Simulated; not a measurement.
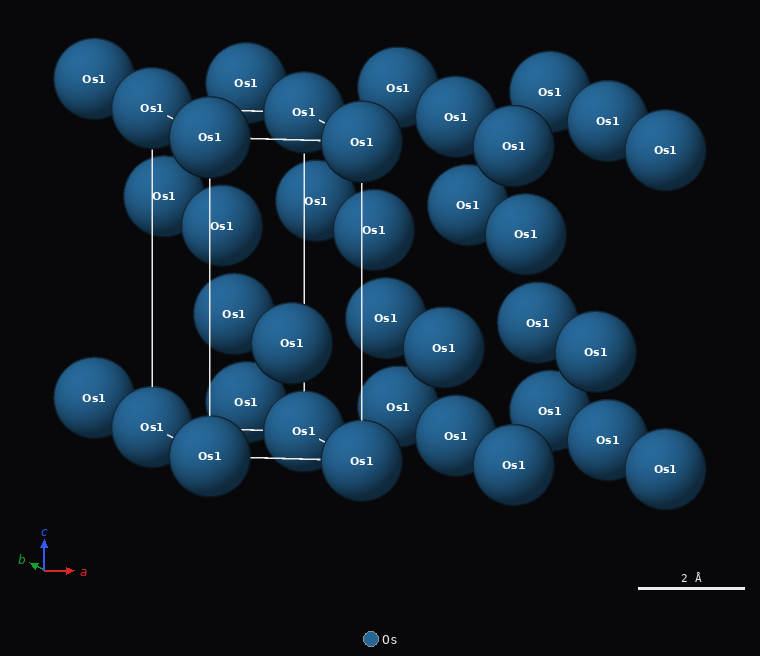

**Figure 1.** The starting structure (spheres-only view of the cell 3 times as large as that of the calculation, set on its symmetry axes, repeated 3 × 2 × 1, seen slightly off an axis; atoms are numbered from 1 in the order of the input). An atom can appear more than once, as a periodic image.

**Run report: Os, geometry relaxation**

Os (R-3m, 1 atom in the cell), computed with DFT PBE, scalar-relativistic, plane waves, PAW, no spin polarisation.

The structure derives from an entry of the Crystallography Open Database. It belongs to a series of runs on one base structure; here: film's bulk on the substrate's plane, third vector and atoms relaxed. Figures and captions count atoms from 1; the log counts them from 0 in places.

What the program printed:
```
Warning: crystal.symmetry: narrowed to the stabiliser of the k-point mesh — unitary ops 12 → 4; excluded 8 operations that carry a point of the 12×12×17 mesh (shift [0, 0, 0]) off the mesh (the run samples exactly the mesh kpoints.mp_grid names, as under crystal.symmetry.detect: false, and its converged state has the mesh's symmetry, not the crystal's; ε∞, the Born charges and the force constants of a linear response (`dielectric:` by the response, `phonons.method: dfpt`) are averaged over those of the crystal's operations that the state keeps within a tolerance, where `mesh_tensors`, `unaveraged_element` or `gamma_mean_max_change_ev_ang2` stands beside them; a row that `dielectric.field_direction` solves alone is averaged likewise, with nothing beside; a Γ-centred mesh of equal divisions is mapped onto itself by every operation and keeps the whole group, as does a half-shifted one under kpoints.further_shifts: images)
Engine: dft, aarch64-unknown-linux-gnu
Pseudopotentials: kind: paw
Pseudopotential: Os, paw, valence charge 16, recommended cutoff 420 eV (normal), Os.paw
Functional definition: PBE
  parameter kappa = 0.804
  parameter beta = 0.06672455060314922
  exchange = pbe_x(kappa = kappa, mu = beta*pi^2/3)
  correlation = pbe_c(beta = beta)
Crystal: 1 atoms, lattice volume = 15.088 Å³
Basis set: ecut = 420 eV, 307 PW (Γ), exchange–correlation on 40×40×36 points (8 copies of the dense FFT grid, shifted against one another)
Bands: 12, of which v1, the nominal top of the filled ones, is band 8 counted from 1 (7 counted from 0)
Symmetry: 4 space group operations
k-points: 667 of 2448
Non-local potential: Os, projectors of the file, l = 0: 3, l = 1: 2, l = 2: 2, l = 3: 1
PAW form: soft (Blöchl's): semilocal exchange-correlation on the pseudo side does not see the compensation charge
PAW one-centre angular grid: Os, 590 points (default); XC on 64 Gauss nodes
Initial density: superposition of atomic densities (neutral atoms: chi_scale 0, normalization atom), corrected by the library's trained network
Initial wavefunctions: pseudopotential atomic-orbital guess
Functional: x = pbe(κ = 0.804, μ = 0.2195149727645171), c = pbe(β = 0.06672455060314922)
SCF iter   1: F=—  HF=-11384.046246 eV  |F-HF|=—  |Δ(HF+E_count)|=         —  Δρ=4.06e-3  dr2=6.93e-4  ethr=1.77e-3  ⟨swp⟩=5.0  Hψ=40106  notcnv=0
preconditioner: auto → none  [metal: Δε(μ)=0.007 eV  Ē_g=11.197 eV  σ=0.100 eV  W_gap=0.04  n_scr=6 (ndim 8)  ℏωp=27.0 eV  f_vac=0.000  D(μ)=1.23/eV (n_scr^D=14)  sad-step TF]
SCF iter   2: F=—  HF=-11384.046242 eV  |F-HF|=—  |Δ(HF+E_count)|=   4.55e-6  Δρ=2.33e-3  dr2=2.50e-4  ethr=4.33e-6  ⟨swp⟩=2.1  Hψ=15336  notcnv=0
SCF iter   3: F=—  HF=-11384.046526 eV  |F-HF|=—  |Δ(HF+E_count)|=   2.85e-4  Δρ=3.05e-4  dr2=9.89e-6  ethr=1.56e-6  ⟨swp⟩=2.0  Hψ=10691  notcnv=0
SCF iter   4: F=—  HF=-11384.046522 eV  |F-HF|=—  |Δ(HF+E_count)|=   4.13e-6  Δρ=7.62e-5  dr2=4.04e-7  ethr=6.18e-8  ⟨swp⟩=2.2  Hψ=11341  notcnv=0
iter 5 did not close the SCF: its close was put off for the readings that it lacked (scf_convergence_deferred on its scf_iter line)
SCF iter   5: F=-11384.046522 eV  HF=-11384.046522 eV  |F-HF|=4.82e-9  |Δ(HF+E_count)|=   1.28e-7  Δρ=1.85e-5  dr2=2.97e-8  ethr=2.53e-9  ⟨swp⟩=2.8  Hψ=13094  notcnv=0
SCF iter   6: F=-11384.046522 eV  HF=-11384.046522 eV  |F-HF|=4.93e-10  |Δ(HF+E_count)|=   2.79e-9  Δρ=4.73e-6  dr2=2.01e-9  ethr=1.85e-10  ⟨swp⟩=2.3  Hψ=27631  notcnv=0
SCF 1 converged in 6 iterations: F = -11384.046522 eV  dr2 = 2.01e-9
  greatest PAW one-centre occupation: 1.000 electrons in one spin orbital (limit 2), on the Os atom at site 0 (counted from 0), in its partial waves of l = 0
relax step   1: F+E_penalty+E_count = -11384.04652247 eV  Δ(F+E_penalty+E_count) = +0.000e0 eV  max|allowed force component| = 0.000e0 eV/Å  Δτ_max = 0.0000 Å  P = -8.983 GPa  Ω = 15.088 Å³  fix = [a, b, gamma]  reactions: a -37.111, b -24.756 GPa; gamma +7.134 GPa/rad  (6 SCF iters, dr2 threshold 1.00e-7 eV, accepted)
Crystal: 1 atoms, lattice volume = 15.823 Å³
Basis set: ecut = 420 eV, 319 PW (Γ), exchange–correlation on 40×40×36 points (8 copies of the dense FFT grid, shifted against one another)
Initial density: handed on by an earlier stage of this run
Initial wavefunctions: those handed on with the density
iter 1 solved again at ethr=1.25e-5 eV; its pass at ethr=3.10e-3 eV (dr2=2.00e-3 eV) is discarded
SCF iter   1: F=—  HF=-11384.126898 eV  |F-HF|=—  |Δ(HF+E_count)|=         —  Δρ=4.63e-3  dr2=2.15e-3  ethr=1.25e-5  ⟨swp⟩=2.1  Hψ=58675  notcnv=0
preconditioner: auto → none  [metal: Δε(μ)=0.001 eV  Ē_g=10.709 eV  σ=0.100 eV  W_gap=0.01  n_scr=6 (ndim 8)  ℏωp=26.4 eV  f_vac=0.000  D(μ)=1.12/eV (n_scr^D=14)]
SCF iter   2: F=—  HF=-11384.126457 eV  |F-HF|=—  |Δ(HF+E_count)|=   4.42e-4  Δρ=1.94e-3  dr2=2.74e-4  ethr=1.25e-5  ⟨swp⟩=1.0  Hψ=8004  notcnv=0
SCF iter   3: F=—  HF=-11384.126447 eV  |F-HF|=—  |Δ(HF+E_count)|=   9.92e-6  Δρ=3.26e-4  dr2=6.94e-6  ethr=1.71e-6  ⟨swp⟩=1.0  Hψ=8004  notcnv=0
SCF iter   4: F=—  HF=-11384.126449 eV  |F-HF|=—  |Δ(HF+E_count)|=   2.25e-6  Δρ=6.34e-5  dr2=4.87e-7  ethr=4.34e-8  ⟨swp⟩=2.5  Hψ=11864  notcnv=0
SCF iter   5: F=-11384.126449 eV  HF=-11384.126449 eV  |F-HF|=3.15e-9  |Δ(HF+E_count)|=   1.38e-7  Δρ=2.00e-5  dr2=1.49e-8  ethr=6.25e-10  ⟨swp⟩=5.0  Hψ=35356  notcnv=0
SCF 2 converged in 5 iterations: F = -11384.126449 eV  dr2 = 1.49e-8
relax step   2: F+E_penalty+E_count = -11384.12644880 eV  Δ(F+E_penalty+E_count) = -7.993e-2 eV  max|allowed force component| = 0.000e0 eV/Å  Δτ_max = 0.0000 Å  P = -26.808 GPa  Ω = 15.823 Å³  energy of the carried Pulay correction = -3.644e-4 eV  fix = [a, b, gamma]  reactions: a -49.086, b -32.764 GPa; gamma +9.423 GPa/rad  (5 SCF iters, dr2 threshold 1.00e-7 eV, accepted)
Crystal: 1 atoms, lattice volume = 15.855 Å³
iter 1 solved again at ethr=1.29e-8 eV; its pass at ethr=3.10e-3 eV (dr2=2.07e-6 eV) is discarded
SCF iter   1: F=—  HF=-11384.126587 eV  |F-HF|=—  |Δ(HF+E_count)|=         —  Δρ=1.99e-4  dr2=4.23e-6  ethr=1.29e-8  ⟨swp⟩=3.1  Hψ=54816  notcnv=0
preconditioner: auto → none  [metal: Δε(μ)=0.002 eV  Ē_g=10.688 eV  σ=0.100 eV  W_gap=0.01  n_scr=6 (ndim 8)  ℏωp=26.4 eV  f_vac=0.000  D(μ)=1.09/eV (n_scr^D=14)]
SCF iter   2: F=—  HF=-11384.126587 eV  |F-HF|=—  |Δ(HF+E_count)|=   6.46e-8  Δρ=7.48e-5  dr2=4.29e-7  ethr=1.29e-8  ⟨swp⟩=2.3  Hψ=12787  notcnv=0
SCF iter   3: F=-11384.126587 eV  HF=-11384.126587 eV  |F-HF|=4.41e-9  |Δ(HF+E_count)|=   3.21e-9  Δρ=1.55e-5  dr2=1.44e-8  ethr=6.25e-10  ⟨swp⟩=4.9  Hψ=32956  notcnv=0
SCF 3 converged in 3 iterations: F = -11384.126587 eV  dr2 = 1.44e-8
relax step   3: F+E_penalty+E_count = -11384.12658748 eV  Δ(F+E_penalty+E_count) = -1.387e-4 eV  max|allowed force component| = 0.000e0 eV/Å  Δτ_max = 0.0000 Å  P = -27.432 GPa  Ω = 15.855 Å³  energy of the carried Pulay correction = -3.796e-4 eV  fix = [a, b, gamma]  reactions: a -49.411, b -33.010 GPa; gamma +9.469 GPa/rad  (3 SCF iters, dr2 threshold 1.00e-7 eV, accepted)
Crystal: 1 atoms, lattice volume = 15.858 Å³
iter 1 solved again at ethr=5.97e-10 eV; its pass at ethr=3.10e-3 eV (dr2=9.55e-8 eV) is discarded
SCF iter   1: F=—  HF=-11384.126586 eV  |F-HF|=—  |Δ(HF+E_count)|=         —  Δρ=3.74e-5  dr2=1.11e-7  ethr=5.97e-10  ⟨swp⟩=2.4  Hψ=52479  notcnv=0
preconditioner: auto → none  [metal: Δε(μ)=0.003 eV  Ē_g=10.686 eV  σ=0.100 eV  W_gap=0.02  n_scr=6 (ndim 8)  ℏωp=26.4 eV  f_vac=0.000  D(μ)=1.09/eV (n_scr^D=14)]
SCF iter   2: F=-11384.126588 eV  HF=-11384.126588 eV  |F-HF|=1.29e-9  |Δ(HF+E_count)|=   1.05e-6  Δρ=1.66e-5  dr2=1.71e-8  ethr=2.77e-10  ⟨swp⟩=3.0  Hψ=26614  notcnv=0
SCF 4 converged in 2 iterations: F = -11384.126588 eV  dr2 = 1.71e-8
relax step   4: F+E_penalty+E_count = -11384.12658754 eV  Δ(F+E_penalty+E_count) = -5.920e-8 eV  max|allowed force component| = 0.000e0 eV/Å  Δτ_max = 0.0000 Å  P = -27.492 GPa  Ω = 15.858 Å³  energy of the carried Pulay correction = -3.811e-4 eV  fix = [a, b, gamma]  reactions: a -49.436, b -33.040 GPa; gamma +9.466 GPa/rad  (2 SCF iters, dr2 threshold 4.43e-8 eV, accepted)
Basis set: ecut = 420 eV, 319 PW (Γ), exchange–correlation on 40×40×40 points (8 copies of the dense FFT grid, shifted against one another)
Initial wavefunctions: pseudopotential atomic-orbital guess (no wavefunctions were taken with the density)
iter 1 solved again at ethr=6.83e-8 eV; its pass at ethr=3.10e-3 eV (dr2=1.09e-5 eV) is discarded
SCF iter   1: F=—  HF=-11384.126806 eV  |F-HF|=—  |Δ(HF+E_count)|=         —  Δρ=5.69e-4  dr2=1.47e-6  ethr=6.83e-8  ⟨swp⟩=2.9  Hψ=61043  notcnv=0
SCF iter   2: F=—  HF=-11384.126864 eV  |F-HF|=—  |Δ(HF+E_count)|=   5.73e-5  Δρ=2.84e-4  dr2=3.47e-7  ethr=9.16e-9  ⟨swp⟩=1.0  Hψ=8004  notcnv=0
SCF iter   3: F=—  HF=-11384.126883 eV  |F-HF|=—  |Δ(HF+E_count)|=   1.97e-5  Δρ=6.46e-6  dr2=2.20e-9  ethr=2.17e-9  ⟨swp⟩=1.0  Hψ=8004  notcnv=0
SCF iter   4: F=—  HF=-11384.126883 eV  |F-HF|=—  |Δ(HF+E_count)|=   5.86e-9  Δρ=1.62e-6  dr2=1.36e-10  ethr=1.37e-11  ⟨swp⟩=2.1  Hψ=11570  notcnv=0
SCF iter   5: F=-11384.126883 eV  HF=-11384.126883 eV  |F-HF|=1.46e-11  |Δ(HF+E_count)|=  3.46e-10  Δρ=3.73e-7  dr2=3.64e-12  ethr=1.00e-12  ⟨swp⟩=4.0  Hψ=24174  notcnv=0
SCF 5 converged in 5 iterations: F = -11384.126883 eV  dr2 = 3.64e-12
relax step   5: F+E_penalty+E_count = -11384.12688327 eV  Δ(F+E_penalty+E_count) = -2.957e-4 eV  max|allowed force component| = 0.000e0 eV/Å  Δτ_max = 0.0000 Å  P = -27.505 GPa  Ω = 15.858 Å³  fix = [a, b, gamma]  reactions: a -49.455, b -33.053 GPa; gamma +9.470 GPa/rad  stress off target by 1.36e-2 GPa on what of the cell is left free  SCF on the basis re-selected at this cell (its energy is not comparable with the rows above)  (5 SCF iters)
```

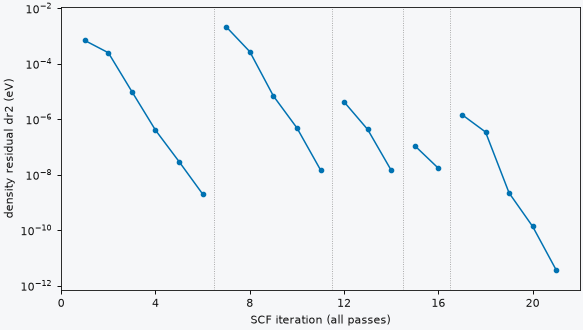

**Figure 2.** Convergence of the self-consistent field: density residual dr2 against the SCF iteration. The dotted lines part the SCF passes of the relaxation: geometry steps, rejected trials and re-solves on a re-selected basis. The 5 passes take 2 to 6 iterations each, 21 in all.

```
basis re-selected at this cell: Δ(F+E_penalty+E_count) = -2.957e-4 eV, ΔP = -0.013 GPa vs the last step (what re-selecting the basis moved, of the pressure what is left beyond the Pulay correction that the steps carried, after the strain that the cell walked since its last selection, with what the two solves' SCF thresholds leave and, on support functions, any second-order correction that the steps lacked; it is no measure of the basis error at this ecutwfc). The dense FFT grid was sized anew with the basis: this SCF ran on 20×20×20 points, the steps before it on 20×20×18, so part of this shift can come from that change (see relax.cell in the input reference). This SCF's stress stands 1.36e-2 GPa from its target on what of the cell is left free (relax.cell.stress_tol is 1.00e-1 GPa) and its largest allowed force component is 0.00e0 eV/Å (relax.f_tol is 1.00e-2 eV/Å): within both
SCF converged after 5 iterations
Free energy (F): -11384.126883 eV
Harris-Foulkes:  -11384.126883 eV  (|F-HF|=1.46e-11)
Internal energy: -11384.121435 eV  (E = F + TS)
E sigma→0 (E₀):  -11384.124159 eV
Entropy (-TS):   -0.005449 eV (-5.449 meV/atom)
Fermi energy:    22.275591 eV
--- Per-component energies (eV) ---
  E_band       = -117.378097
  E_kinetic    = 558.037442
  E_local      = -910.684584  (includes V_loc(G=0)·N_el)
  E_nonlocal   = -2.678440
  E_hartree    = 364.244888
  E_xc         = -265.050116
  E_vxc        = -281.813566  (∫ρ·V_xc dr)
  E_paw        = -9011.212140  (= ΣΔE_a)
  E_vpaw       = -208.728626  (= ΣTr[D̂ρ^β])
  E_aug_tail   = -0.000059  (compensation charges beyond the density's cutoff)
  E_ewald      = -2116.778426
  E_smearing   = -0.005449  (= −TS)
  E_closure    = 0.000000  (closes the sum)
  Σ components = -11384.126883   (vs F -11384.126883, Δ=0.00e0)
--- Forces (eV/Å), atoms counted from 1 ---
  atom   1  Os    -0.00000000     0.00000000     0.00000000
  max |Σ_I F_I| component: 2.47e-32 eV/Å
--- Stress (GPa, compression-positive) ---
      -41.223125       0.053928       0.003300
        0.053928     -41.285396       0.001905
        0.003300       0.001905      -0.007032
  P = ⅓ Tr σ = -27.5052 GPa (-275.052 kbar)
--- Band table (eV; the first three rows and the last of 667) ---
  k-point 0: bands = ["-64.0891", "-23.1627", "-23.1612", "-23.0051", "12.4653", "19.1591", "19.1613", "20.7025", "22.3862", "22.3946", "35.6537", "39.9714"]
  k-point 1: bands = ["-64.0863", "-23.1682", "-23.1667", "-23.0357", "12.6312", "19.2632", "19.2656", "20.5624", "22.2907", "22.2989", "35.9708", "40.2485"]
  k-point 2: bands = ["-64.0783", "-23.1839", "-23.1825", "-23.1226", "13.1116", "19.5533", "19.5561", "20.2050", "22.0501", "22.0574", "36.7609", "39.9739"]
  k-point 666: bands = ["-64.0368", "-23.8155", "-23.2157", "-23.1363", "15.5419", "18.9935", "20.4402", "21.6898", "23.6522", "24.5518", "29.5019", "35.7350"]
--- Relaxed structure (4 steps of the walk, 4 accepted, 1 SCFs on fresh bases) ---
  F+E_penalty+E_count = -11384.12688327 eV   max|allowed force component| = 0.000e0 eV/Å   (the final SCF, on the basis selected at the relaxed cell)
  cell:  # Å, volume = 15.8576 Å³
    - [2.9076477517800883, -6.547541446471039e-8, -0.0008120922264052187]
    - [-1.4538239325934221, 2.518096916511395, 2.036637243717905e-11]
    - [1.4532483226848412, 0.8390333102839515, 2.1652776447321194]
  atoms:
    - { symbol: Os, position: [0.0, 0.0, 0.0] }
```

Trajectory as extended XYZ (Å, eV, eV/Å), 5 frames, from step=1 to step=5:
```
1
Lattice="2.9076 0.0000 0.0000 -1.4538 2.5181 0.0000 1.4538 0.8394 2.0607" Properties=species:S:1:pos:R:3:forces:R:3 step=1 energy=-11384.04652 pressure_GPa=-8.98
Os    0.0000    0.0000    0.0000    0.0000   0.0000   0.0000
1
Lattice="2.9076 0.0000 -0.0001 -1.4538 2.5181 0.0000 1.4538 0.8393 2.1611" Properties=species:S:1:pos:R:3:forces:R:3 step=2 energy=-11384.12645 pressure_GPa=-26.81
Os    0.0000    0.0000    0.0000    0.0000   0.0000   0.0000
1
Lattice="2.9076 0.0000 -0.0006 -1.4538 2.5181 0.0000 1.4534 0.8391 2.1650" Properties=species:S:1:pos:R:3:forces:R:3 step=3 energy=-11384.12659 pressure_GPa=-27.43
Os    0.0000    0.0000    0.0000    0.0000   0.0000   0.0000
1
Lattice="2.9076 0.0000 -0.0008 -1.4538 2.5181 0.0000 1.4532 0.8390 2.1653" Properties=species:S:1:pos:R:3:forces:R:3 step=4 energy=-11384.12659 pressure_GPa=-27.49
Os    0.0000    0.0000    0.0000    0.0000   0.0000   0.0000
1
Lattice="2.9076 0.0000 -0.0008 -1.4538 2.5181 0.0000 1.4532 0.8390 2.1653" Properties=species:S:1:pos:R:3:forces:R:3 step=5 energy=-11384.12688 pressure_GPa=-27.51
Os    0.0000    0.0000    0.0000    0.0000   0.0000   0.0000
```

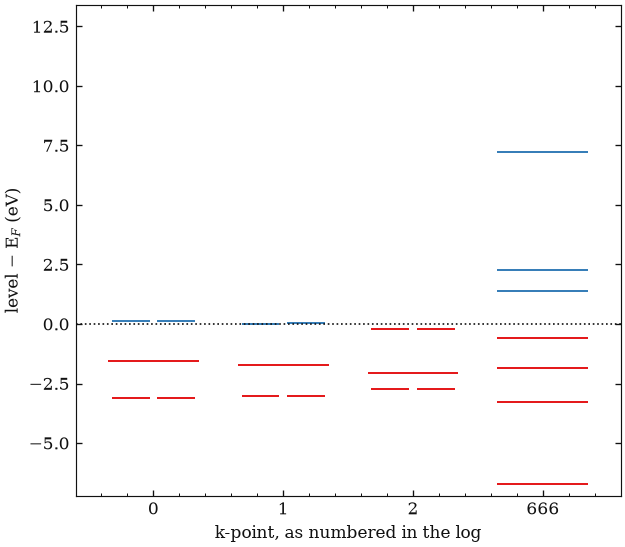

**Figure 3.** Kohn–Sham levels near the Fermi level (dotted) at the few k-points that the log prints; levels within 0.02 eV of each other stand side by side. The system is metallic on the full mesh.

This output came from the following input.

The input:
```yaml
crystal:
  lattice:
    - [2.9076478652, 0.0, 0.0]
    - [-1.4538239326, 2.5180969165, 0.0]
    - [1.4538239326, 0.8393656388, 2.0606663088]
  atoms:
    - { symbol: Os, position: [0.0, 0.0, 0.0] }
basis:
  ecutwfc: 420
kpoints:
  mp_grid: { grid: [12, 12, 17] }
hamiltonian:
  xc: pbe
scf:
  occupations: { method: gaussian, width: 0.1 }
output:
  forces: true
  stress: true
  eigenvalues: true
relax:
  adjacent_minimum: "off"
  f_tol: 0.01
  max_steps: 50
  cell: { fix: [a, b, gamma], stress_tol: 0.1 }
```

Launched with:
```bash
dft run input.yaml --threads 1 --pin off --max-ram 2560MiB --backend cpu --events-out ev --progress --plain --runs-dir out
```

Results in brief:

- outcome: converged
- space group (tolerance 0.01 Å): R-3m (166)
- electrons treated: 16
- free energy: −11384.1269 eV
- Fermi energy: 22.276 eV
- gap on the k-point mesh: none (metallic)
- pressure: −27.51 GPa
- final volume: 15.86 Å³
- largest force (length of the vector) at the end: under 0.001 eV/Å
- final cell: a = 2.908 Å, b = 2.908 Å, c = 2.739 Å, α = 90.00°, β = 57.98°, γ = 120.00°
- hardware: 1 thread of Arm Neoverse V2, 24 GiB of memory available, shared host
- wall time: 30 s
- peak memory: 0.41 GiB

Notes:

Warnings of the run: the k-point mesh lowers the symmetry that the run can use. Spin–orbit coupling is left out, which matters for Os.
